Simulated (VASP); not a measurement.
# The K edge of Al with and without a core hole

Aluminum (Al) (space group Fm3̄m, No. 225), a = 4.050 Å. The absorbing Al atom has 12 Al at 2.86 Å as nearest neighbours. VASP computed the K edge with LDA in a repeated cell of 8 atoms, once without a core hole and once with a core hole whose electron stays in the empty bands. Lines are broadened by 1 eV, and all curves have the same mean over the range drawn.

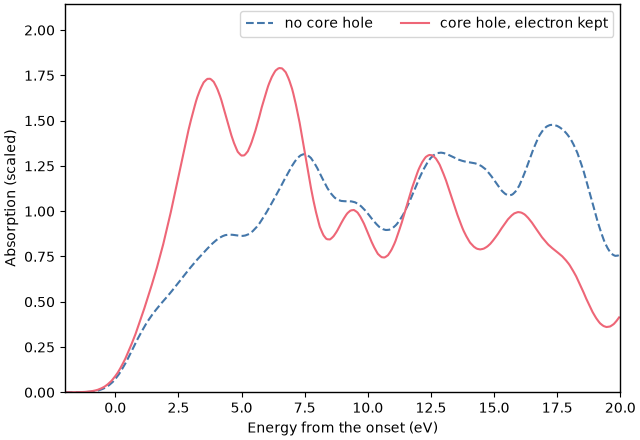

With the hole the first 5 eV of the scaled curve hold 81 % more weight than without it. Counted from the onset, maxima lie at 7.5, 12.9 and 17.3 eV without the hole and at 3.7, 6.5, 9.4, 12.5 and 16.0 eV with it. The absolute energies of the program's axis mean little, so each curve starts at its own onset, where it first reaches 5 % of its greatest height. The holes repeat every 5.7 Å, close enough that they may act on each other.

What the underlying runs cost (VASP, LDA, Al, 8 atoms, k-mesh 4×4×4, cutoff 400 eV), all on 8 MPI ranks of Intel Xeon Platinum 8488C (Sapphire Rapids), shared host:

| run | wall time |
| --- | --- |
| SCF and core-level spectrum, with a core hole | 17 s |
| SCF and core-level spectrum | 11 s |
